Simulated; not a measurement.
# CuS₂: crystal structure

CuS₂, orthorhombic, space group Pnnm (No. 58); a = 4.611 Å, b = 5.686 Å and c = 3.501 Å. This is the relaxed structure, by LDA.

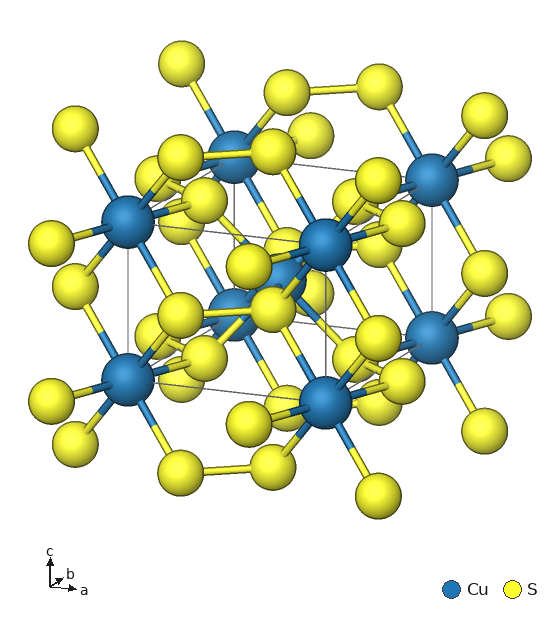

Thin lines mark the conventional cell. Atoms beyond the cell are drawn where they complete the neighbours of those inside.

**How many S atoms surround each Cu, and how are they arranged?** Six S, at the corners of an octahedron, 2.38 Å away.

**And seen from S: to which atoms is it bound?** To three Cu and one S.

The structure is taken as given: this run doesn't tell whether it is the form that the compound takes at room conditions.

Cost of the run (cell relaxation, LDA, CuS2, 6 atoms, k-mesh 8×7×11, cutoff 420 eV): 29 s of wall time on 1 thread of AMD EPYC 9R45 (Zen 5), shared host.
